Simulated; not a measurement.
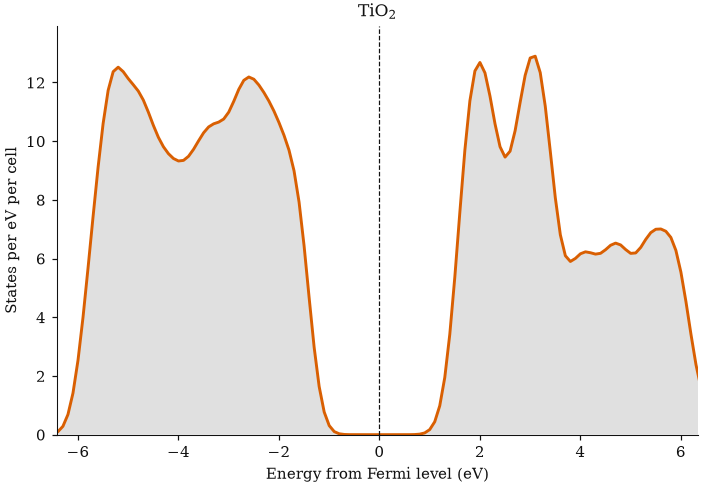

Density of states. Energies are counted from the Fermi level. The DOS curve is built from the levels of the k mesh with Gaussians 0.55 eV wide, which also blur the band edges; ripples of that width can come from the mesh.

The material is TiO2, space group C2/m (No. 12), 12 atoms in the primitive cell; a = 6.44 Å, b = 6.44 Å, c = 6.62 Å, α = 106.18°, β = 106.18°, γ = 34.04°.

PBE, SPMS NC, no spin polarisation, no spin-orbit coupling, 8×8×4 k mesh, 1034 eV cutoff.

Q: Is there a gap at the Fermi level, and how wide?

A: There is a gap; over the k points computed it is 2.77 eV (indirect; the smallest direct gap on the k mesh is 2.95 eV).

LDA, GGA and most meta-GGA functionals understate gaps. The usual form of TiO2 is rutile or anatase.

The PBE band structure behind this (12 atoms in its input) took 2.7 min on 2 threads of AMD EPYC 7B13 (Zen 3), with a peak memory of 2.3 GiB. The host was shared with other jobs. The program was a development build.
